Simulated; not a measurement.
# Structure of Zr₂Al₃

Zr₂Al₃ (space group Fdd2, No. 43); a = 9.593 Å, b = 13.947 Å and c = 5.565 Å. The picture shows the structure after relaxing cell and atoms with r²SCAN.

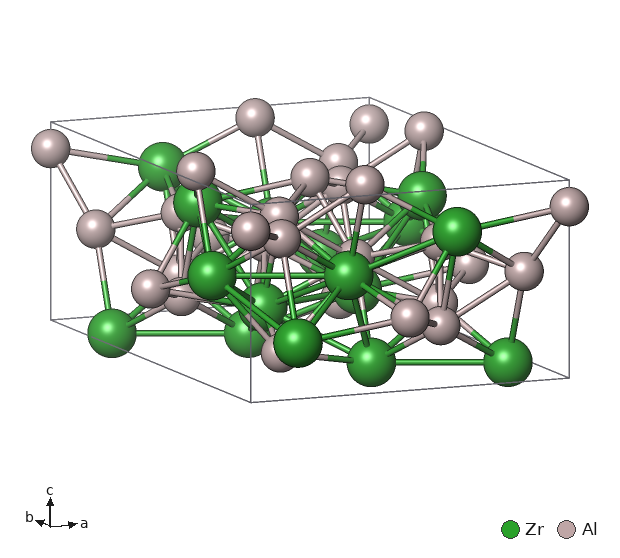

The frame is the conventional cell.

Each Zr has nine Al and seven Zr neighbours, 2.88–3.91 Å away. Around each Al lie six Zr and four Al, 2.64–3.20 Å away.

The conventional cell holds 8 formula units in 744.5 Å³, which makes a density of 4.70 g/cm³. Whether Zr₂Al₃ takes this structure at room conditions isn't tested here.

The run (cell relaxation, r2SCAN, Zr2Al3, 10 atoms, k-mesh 9×9×9, cutoff 500 eV) took 2.5 min on 4 threads of Arm Neoverse V2, shared host.
